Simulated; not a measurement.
**Au_Sr in SrO (Fm-3m): charge-transition levels and formation energies**

Charge states of Au_Sr in SrO (Fm-3m), set against the band edges. Model: a cell of 54 host atoms with 1 Sr taken out and 1 Au put in.

Program: an electronic-structure code. Level of theory: place-levels on r2SCAN runs: charge-transition levels and formation energies with image-charge correction and potential alignment at the atomic sites; PAW set soft_1. Results are calculated unless marked as measured.

### Step 1. The structure

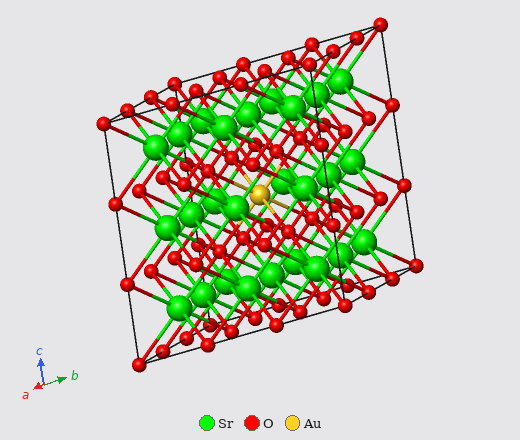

Start, viewed slightly off an axis; strontium green, oxygen red, gold yellow. Bonds to atoms that aren't drawn are left out. Some periodic images of atoms are drawn too.

The cell holds 54 atoms: 26 Sr, 27 O and 1 Au. Cell: a = 10.947 Å, b = 10.947 Å, c = 10.947 Å, α = 60.0°, β = 60.0°, γ = 60.0°. It derives from SrO (space group Fm-3m). Nearest the centre at fractional (0.500, 0.500, 0.500): Au27 at 0.00 Å, O30 at 2.58 Å, O36 at 2.58 Å, O52 at 2.58 Å, O48 at 2.58 Å, O46 at 2.58 Å, O34 at 2.58 Å, Sr11 at 3.65 Å.

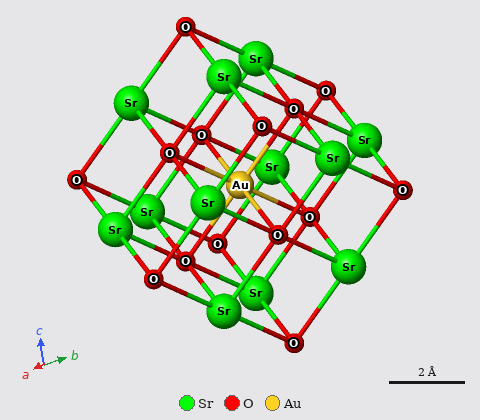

The atoms within 5 Å of the centre.

Structure file:

```xyz
54
Lattice="0.0000 7.7404 7.7404 7.7404 0.0000 7.7404 7.7404 7.7404 0.0000" Properties=species:S:1:pos:R:3 pbc="T T T"
Sr    2.5801    2.5801    2.5801
O     0.0000    0.0000    0.0000
Sr    5.1603    5.1603    2.5801
O     2.5801    2.5801    0.0000
Sr    7.7404    7.7404    2.5801
O     5.1603    5.1603    0.0000
Sr    5.1603    2.5801    5.1603
O     2.5801    0.0000    2.5801
Sr    7.7404    5.1603    5.1603
O     5.1603    2.5801    2.5801
Sr   10.3205    7.7404    5.1603
O     7.7404    5.1603    2.5801
Sr    7.7404    2.5801    7.7404
O     5.1603    0.0000    5.1603
Sr   10.3205    5.1603    7.7404
O     7.7404    2.5801    5.1603
Sr   12.9007    7.7404    7.7404
O    10.3205    5.1603    5.1603
Sr    2.5801    5.1603    5.1603
O     0.0000    2.5801    2.5801
Sr    5.1603    7.7404    5.1603
O     2.5801    5.1603    2.5801
Sr    7.7404   10.3205    5.1603
O     5.1603    7.7404    2.5801
Sr    5.1603    5.1603    7.7404
O     2.5801    2.5801    5.1603
Au    7.7404    7.7404    7.7404
O     5.1603    5.1603    5.1603
Sr   10.3205   10.3205    7.7404
O     7.7404    7.7404    5.1603
Sr    7.7404    5.1603   10.3205
O     5.1603    2.5801    7.7404
Sr   10.3205    7.7404   10.3205
O     7.7404    5.1603    7.7404
Sr   12.9007   10.3205   10.3205
O    10.3205    7.7404    7.7404
Sr    2.5801    7.7404    7.7404
O     0.0000    5.1603    5.1603
Sr    5.1603   10.3205    7.7404
O     2.5801    7.7404    5.1603
Sr    7.7404   12.9007    7.7404
O     5.1603   10.3205    5.1603
Sr    5.1603    7.7404   10.3205
O     2.5801    5.1603    7.7404
Sr    7.7404   10.3205   10.3205
O     5.1603    7.7404    7.7404
Sr   10.3205   12.9007   10.3205
O     7.7404   10.3205    7.7404
Sr    7.7404    7.7404   12.9007
O     5.1603    5.1603   10.3205
Sr   10.3205   10.3205   12.9007
O     7.7404    7.7404   10.3205
Sr   12.9007   12.9007   12.9007
O    10.3205   10.3205   10.3205
```

The host's dielectric constants go in as inputs: 3.86 for the electrons alone, 21.43 with the ions, computed on the host (DFPT, PBEsol, on the r2SCAN cell), and a cell off the functional's own equilibrium shifts the ionic part.

The cell's shortest repeat is 10.9 Å.

### Step 2. What was run first

Levels follow from differences of total energies between charge states, each relaxed by itself.

Random displacements of about 0.05 Å break the site symmetry at the start, so that the relaxation can reach a distorted minimum if there is one. Forces are taken at one point at (¼, ¼, ¼). The cell holds 1 electron more than the neutral one, with a uniform background that keeps it neutral on the whole.

The sampling was tested on the host first: at the k-points planned (1x1x1 shifted 0.25 0.25 0.25) its energy lies 0.003 eV an atom from the dense-mesh value, under the bound of 0.02 eV set for this test; that bounds the host's error, not the defect's.

One state's input; the others differ in charge, spin, start and seed, and in occupations where the table says so.

The input, qm1.relax/input.yaml:

```yaml
crystal:
  lattice:
    - [0.0, 2.58013597, 2.58013597]
    - [2.58013597, 0.0, 2.58013597]
    - [2.58013597, 2.58013597, 0.0]
  atoms:
    - { symbol: Sr, position: [0.5, 0.5, 0.5] }
    - { symbol: O, position: [0.0, 0.0, 0.0] }
  supercell: [3, 3, 3]
  defects: [{ substitution: { at: 26, symbol: Au } }]
total_charge: -1
basis:
  ecutwfc: 500
  xc_grid: 2
hamiltonian:
  xc: r2scan
  pseudopotentials: { kind: paw, paw: { folder: soft_1 } }
kpoints:
  mp_grid: { grid: [1, 1, 1], shift: [0.25, 0.25, 0.25] }
scf:
  occupations: { method: fixed }
  max_iter: 80
output:
  forces: true
  charged_corrections: { epsilon: 3.86, static_epsilon: 21.43 }
relax:
  f_tol: 0.02
  max_steps: 80
  random_displacement: { amplitude: 0.05, seed: 77 }
checkpoint:
  write: "../qm1.relax.run"
  compress: false
  write_wavefunctions: true
  write_every: 100000
```

Launch:

```console
$ dft run input.yaml --threads 4 --pin off --max-ram 15073MiB --backend cpu --events-out ev --progress --plain --runs-dir out
```

The relaxed structure is kept and the sampling changed to a 2×2×2 shifted mesh.

The run of this state that the levels use, under r2SCAN:

The input, qm1.point/input.yaml:

```yaml
crystal:
  checkpoint: "../qm1.relax.run"
  host: checkpoint
total_charge: -1
basis:
  ecutwfc: 500
  xc_grid: 2
hamiltonian:
  xc: r2scan
  pseudopotentials: { kind: paw, paw: { folder: soft_1 } }
kpoints:
  mp_grid: { grid: [2, 2, 2], shift: [0.5, 0.5, 0.5] }
scf:
  occupations: { method: fermi_dirac, width: 0.01 }
  max_iter: 80
output:
  forces: true
  eigenvalues: true
  charged_corrections:
    epsilon: 3.86
    static_epsilon: 21.43
    defect_position: [0.5, 0.5, 0.5]
  eigenstates: { localisation: true }
  populations: true
  band_densities: [{ bands: [v1, v1] }, { bands: [c1, c1] }]
  write_density: true
  write_potential: true
  volumetric_format: npy
  elf: true
checkpoint:
  read: "../qm1.relax.run"
  write: "../qm1.point.run"
  compress: false
  write_wavefunctions: false
  write_every: 100000
```

Relaxations under r2SCAN at one point at (¼, ¼, ¼); times on 4 threads of Arm Neoverse V2, shared host:

```csv
charge,moment (μB),occupations,outcome,steps,largest displacement against the far atoms (Å),time
−1,0,fixed,converged,27,0.99,8.6 min
0,1,fixed,converged,17,0.40,12 min
+1,0,fixed,not converged,-,-,1.7 min
+1,0,fermi-dirac,converged,12,0.46,5.2 min
+1,2,fixed,converged,5,0.14,5 min
```

Single points under r2SCAN at a 2×2×2 shifted mesh; times on 4 threads of Arm Neoverse V2, shared host:

```csv
charge,moment (μB),occupations,outcome,time
−1,0,fermi-dirac,converged,2.4 min
0,1,fermi-dirac,converged,4.5 min
+1,0,fermi-dirac,converged,2.3 min
+1,2,fermi-dirac,converged,4.9 min
```

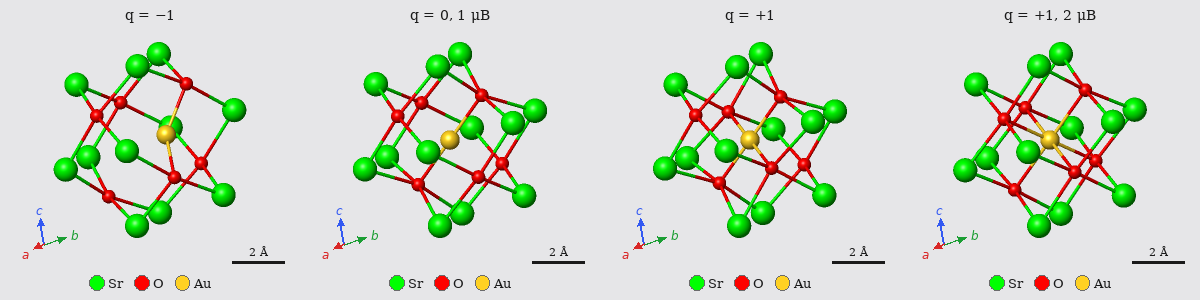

The structures near the centre after relaxation with r2SCAN, by charge.

Distances (Å) from Au27 to the nearest atoms after relaxation with r2SCAN:

```csv
charge,moment (μB),1.,2.,3.,4.,5.,6.
−1,0,O 2.13,O 2.13,Sr 2.88,O 2.96,O 2.97,Sr 3.25
0,1,O 2.18,O 2.18,O 2.78,O 2.78,O 2.78,O 2.78
+1,0,O 2.12,O 2.12,O 2.12,O 2.12,O 2.91,O 2.91
+1,2,O 2.44,O 2.44,O 2.46,O 2.46,O 2.46,O 2.46
```

### Step 3. place-levels, r2SCAN

A charged cell interacts with its images and the background, and its potential has another zero than the host's. place-levels removes the first by a point-charge model, screened by the static dielectric constant since the ions have relaxed around the charge, and the second by comparing potentials at atoms far from the defect.

The host is a run of the defect-free crystal in the same cutoffs, grids and k-points, so that basis and sampling errors cancel in part in the differences. Its band edges come from a run of the primitive cell that searches the zone for them. Chemical potentials are energies per atom of Sr (fcc) and Au (fcc), run with the same functional and cutoff.

The input, levels.point.yaml:

```yaml
host:
  run: host.point.run
  levels_from: { run: edges.point.run }
states: [qm1.point.run, q0_M1.point.run, qp1.point.run, qp1_M2.point.run]
geometry_from:
  qm1.point.run: qm1.relax.run
  q0_M1.point.run: q0_M1.relax.run
  qp1.point.run: qp1.relax_smeared.run
  qp1_M2.point.run: qp1_M2.relax.run
chemical_potentials:
  Sr:
    energy: -3555.131429
    dataset: "<sha256 of the dataset>"
  Au:
    energy: -13165.138693
    dataset: "<sha256 of the dataset>"
epsilon: 3.86
static_epsilon: 21.43
vertical:
  - { from: qm1.point.run, to: qm1.point_neutral.run }
  - { from: qp1.point.run, to: qp1.point_neutral.run }
  - { from: qp1_M2.point.run, to: qp1_M2.point_neutral.run }
```

Launch:

```console
$ dft place-levels levels.point.yaml -- --threads 4 --pin off --max-ram 15073MiB
```

Numbers of over 12 decimals in the logs are rounded to 6 here.

What it wrote:

```text
[... repeated set-up lines and file paths are left out, and long positions are rounded to six places ...]
(+1/0) 1.028 eV above the valence edge, 2.770 eV under the conduction edge
(0/-1) 1.085 eV above the valence edge, 2.714 eV under the conduction edge
formation energy of charge +1: +5.840 eV with the Fermi level at the valence edge
formation energy of charge 0: +6.869 eV with the Fermi level at the valence edge
formation energy of charge -1: +7.954 eV with the Fermi level at the valence edge
vertical -1 to 0: no energy, since no alignment is typed
  the change from vertical[0].from (qm1.point.run) to vertical[0].to (qm1.point_neutral.run): by its potential at epsilon 3.86 it stands at 0.502 0.558 0.501, with an rms radius of about 3.8 Å (2.2 2.2 2.2 Å across the planes of the cell's vectors); [...]
vertical +1 to 0: no energy, since no alignment is typed
  the change from vertical[1].from (qp1.point.run) to vertical[1].to (qp1.point_neutral.run): by its potential at epsilon 3.86 it stands at 0.500 0.500 0.499, with an rms radius of about 2.2 Å (1.3 1.3 1.3 Å across the planes of the cell's vectors); [...]
vertical +1 to 0: no energy, since no alignment is typed
  the change from vertical[2].from (qp1_M2.point.run) to vertical[2].to (qp1_M2.point_neutral.run): by its potential at epsilon 3.86 it stands at 0.500 0.499 0.500, with an rms radius of about 2.6 Å (1.5 1.5 1.5 Å across the planes of the cell's vectors); [...]
  edges by r2scan of host.levels_from (edges.point.run), its mesh sampled to repeats of 32.84 Å (the valence edge +0.086 eV and the conduction edge -0.223 eV from those of the host's own run), gap 3.799 eV; the host is sampled to repeats of 21.89 Å
  the defect's cells are sampled to repeats of 21.89 Å, like sampling
  charge +1: -121042.6298 eV with its correction of +0.174 eV, at epsilon 21.43, aligned at sites: +0.0742 eV, mean over 21 atomic sites at or beyond 5.47 Å from the defect at [0.5000, 0.5000, 0.5000], with +0.000000 for the charge's moments and without [...]
  charge 0: +0.000 eV for its dipole among its images, +0.000 omitted
  charge -1: -121025.4846 eV with its correction of +0.063 eV, at epsilon 21.43, aligned at sites: +0.0366 eV, mean over 21 atomic sites at or beyond 5.47 Å from the defect at [0.5000, 0.5000, 0.5000], with -0.000000 for the charge's moments and without [...]
  charge +1: states[3] (qp1_M2.point.run) stands 0.519 eV higher, with a moment of 2.00 μB against 0.00
  of states[2] (qp1.point.run): its alignment with the host at atomic sites is doubtful: the cell is too small to show whether the defect's potential has decayed: take a larger one
  of states[1] (q0_M1.point.run): its alignment with the host at atomic sites is doubtful: the cell is too small to show whether the defect's potential has decayed: take a larger one; stability_check_not_made
  of states[0] (qm1.point.run): it parts from the run at its places by a charge that spreads by about 2.2 Å along one vector (1.5 Å or more is wide), by its potential at epsilon 3.86, taken for that of held ions (one typed too small widens it), where the cell [...]
  of states[3] (qp1_M2.point.run): its alignment with the host at atomic sites is doubtful: the cell is too small to show whether the defect's potential has decayed: take a larger one; stability_check_not_made
  of vertical[0].from (qm1.point.run): it parts from the run at its places by a charge that spreads by about 2.2 Å along one vector (1.5 Å or more is wide), by its potential at epsilon 3.86, taken for that of held ions (one typed too small widens it), where [...]
  vertical[0].to (qm1.point_neutral.run): levels filled in part (TS 0.009 eV): its energy is of no whole electron's
  of vertical[0].to (qm1.point_neutral.run): stability_check_not_made
  of vertical[1].to (qp1.point_neutral.run): stability_check_not_made
  of vertical[2].from (qp1_M2.point.run): stability_check_not_made
  of vertical[2].to (qp1_M2.point_neutral.run): it set out from the moments of a save, which an earlier run chose (saved_moments_taken); stability_check_not_made
```

Run time: 0.51 s. Hardware: 4 threads of Arm Neoverse V2, shared host.

Levels between the charges placed, in eV above the valence top:

```csv
,gap (eV),(+1/0),(0/−1)
r2SCAN,3.80,1.03,1.09
```

Corrections by state:

```csv
charge,moment (μB),image terms and alignment (eV),band filling (eV),ε used,"over the lowest of its charge, as the program ranks them, band filling apart (eV)"
+1,0.0,0.174,-,21.43,0.000
0,1.0,0.000,-,-,0.000
−1,0.0,0.063,-,21.43,0.000
+1,2.0,0.176,-,21.43,0.519
```

The charged structures listed were also run neutral, and place-levels reads from each pair, by the potential or the spins, how wide the charge is by which they differ; that can be the carrier of either run.

```csv
charge,rms radius (Å),spread where it is widest against the cell (Å),wide from (Å),reading
+1,2.2,1.30,1.55,narrow
−1,3.8,2.23,1.55,wide
```

The neutral runs of these pairs need not share the spin of the lowest neutral state, and very wide values only mean spread over the cell.

From the program's caveats on the states, each cut to its opening words:

- charge +1, 0 (1 μB), −1, +1 (2 μB): its alignment with the host at atomic sites is doubtful: the cell is too small to show whether the defect's potential has decayed: take a larger one
- charge 0 (1 μB), +1 (2 μB): flagged: stability check not made
- charge −1: it parts from the run at its places by a charge that spreads by about 2.2 Å along one vector (1.5 Å or more is wide), by its potential at epsilon 3.86, taken [...]

Chemical potentials of the elements' reference phases, run alike. Formation energies (elemental references), with the Fermi level at the valence top and at the conduction bottom (gap 3.80 eV):

```csv
charge,at valence top (eV),at conduction bottom (eV),correction included (eV)
+1,5.84,9.64,0.17
0,6.87,6.87,0.00
−1,7.95,4.16,0.06
```

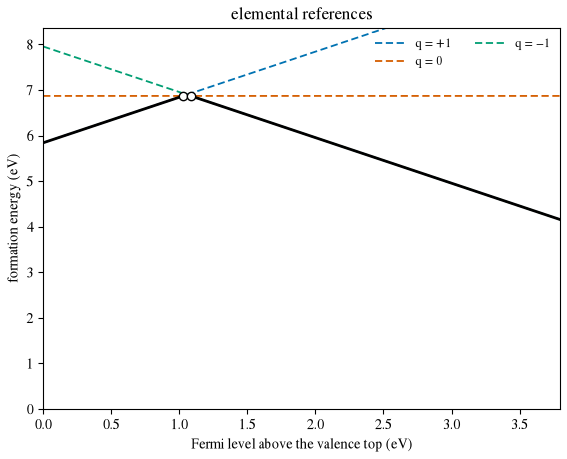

Formation energy against Fermi level; the thick line follows the lowest charge state and circles mark the transition levels.

Charge transition levels, in eV, zero at the valence-band top of the host:

```csv
,conduction bottom,valence top
Au_Sr,3.80,0.00
```

```csv
,level,energy (eV)
Au_Sr,(+1/0),1.03
Au_Sr,(0/−1),1.09
```

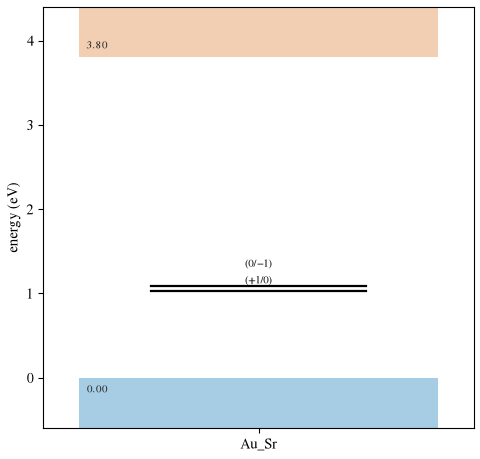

Charge transition levels. Shaded: valence and conduction bands.

### Step 4. Summary of results

| Quantity | Value |
| --- | --- |
| gap of the host | 3.80 eV (r2SCAN) |
| level (plus 1/0) | 1.03 eV above the valence top |
| level (0/minus 1) | 1.09 eV above the valence top |
| lowest of the charges placed, just above the valence top (0.02 eV) | +1 |
| lowest of the charges placed, just below the conduction bottom (0.02 eV) | −1 |
| lowest formation energy at mid-gap of the charges run, elemental references | 6.05 eV |

**Reading.** Of the charges placed (−1, 0 and +1), the lowest changes at 1.03 eV (+1/0) and 1.09 eV (0/−1) above the valence top, in a gap of 3.80 eV. Charges above +1 and below −1 were not placed, so these runs say nothing of levels that involve them. States placed: +1 at 0 μB and 2 μB; 0 at 1 μB; −1 at 0 μB. Other spin states or structures, where not listed, weren't placed. At charge −1 the atom put in ends up to 1.0 Å from its starting place, so the name tells the start alone and the levels can join different sites. Au is taken at its element; compounds, which aren't counted here, bound the chemical potentials and would shift these formation energies. The program doubts the alignment of potentials for at least one state, a sign that the cell is small. What this leaves open: r2SCAN makes the gap too small and tends to spread out bound carriers; where a gas molecule sets a chemical potential or the host's formation energy, its binding is uncorrected; spin–orbit coupling, which can matter with heavy atoms, is left out.

[Logs are printed without paths, hosts, clocks, repeated set-up lines and the standing remarks that a program may print on its own settings, such as how far it seeks lower states.]

[Hosts, paths, dates, database ids (printed as entryN), source tags and the programs' standing remarks are cut or masked in the printed files.]

[Where a table of states has a column of steps, it counts the stored structures, which are thinned; the runs took as many ionic steps or more.]

[A defect's name tells the site on which it was built; relaxed atoms can leave that site.]

[For some hosts the program warned that the k-mesh of the response run may be too coarse for force constants and the static dielectric constant; such warnings are not shown here.]
